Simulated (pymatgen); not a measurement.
# Site occupancy in a powder pattern: F for Br in BiBrO

BiBrO in the tetragonal space group P4/nmm, with a = 3.916 Å and c = 8.077 Å. Kinematic patterns for neutrons of 1.594 Å, with 50 % of the Br atoms replaced at random by F. Each pattern is scaled to its strongest line.

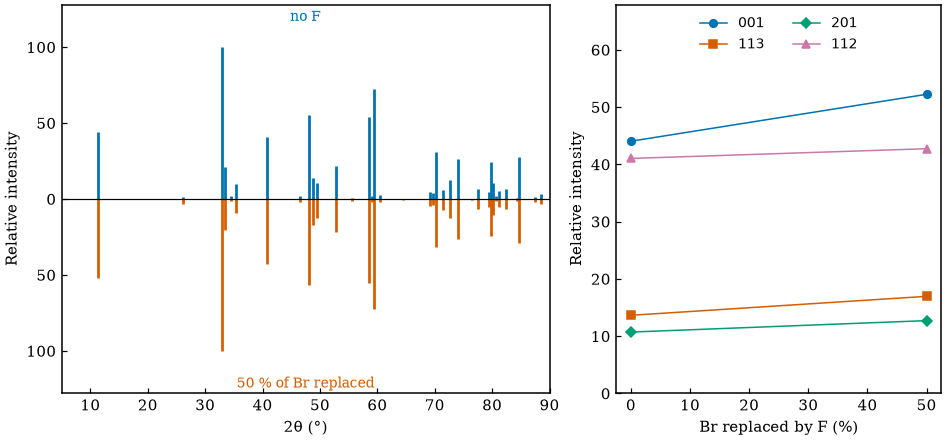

(001) at 11.33° changes most, from 44 % of the strongest line to 52 %. For neutrons Br has a scattering length of 6.8 fm and F one of 5.7 fm, so the site's average goes to 6.2 fm. The cell was kept fixed, so the lines stay where they are; in a real solid solution the lattice constants would change too and shift them.

Values given without a source come from calculations.

Run times and hardware (pymatgen, neutron powder pattern, BiBrO): 2 runs, 1.1 s each, on 1 thread of Arm Neoverse V2, shared host.
